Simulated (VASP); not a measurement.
# The band structure of TiSi₂

Zhiqinite (TiSi₂), orthorhombic, space group Fddd (No. 70), with a = 4.805 Å, b = 8.239 Å and c = 8.570 Å. The bands below were taken from a PBE calculation by VASP (7 × 7 × 7 k-points). Zero is the Fermi level.

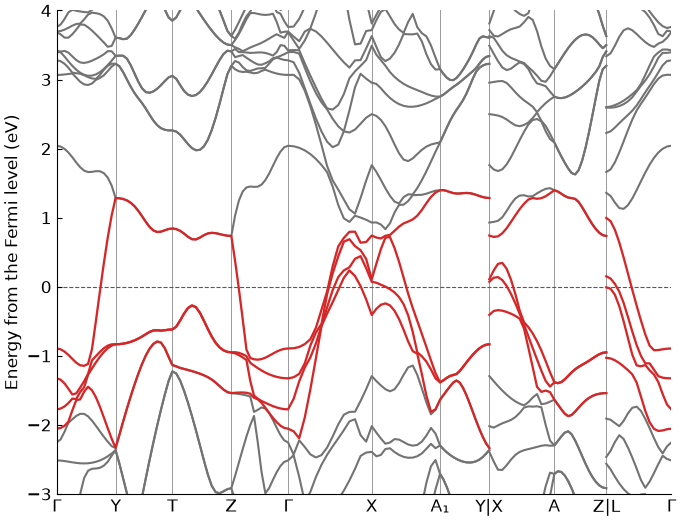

Four bands cross the Fermi level on these lines, so there is no gap. The lowest of them runs from −2.33 eV at Y to 0.24 eV between X and Γ (about 27 % of the way from X). Another, higher up, runs from −1.77 eV at Γ to 0.44 eV between X and Γ (about 13 % of the way from X).

The run (VASP, SCF and bands, PBE, TiSi2, 6 atoms, k-mesh 7×7×7, cutoff 400 eV) took 2.9 min on 4 MPI ranks of AMD EPYC 7571, shared host.
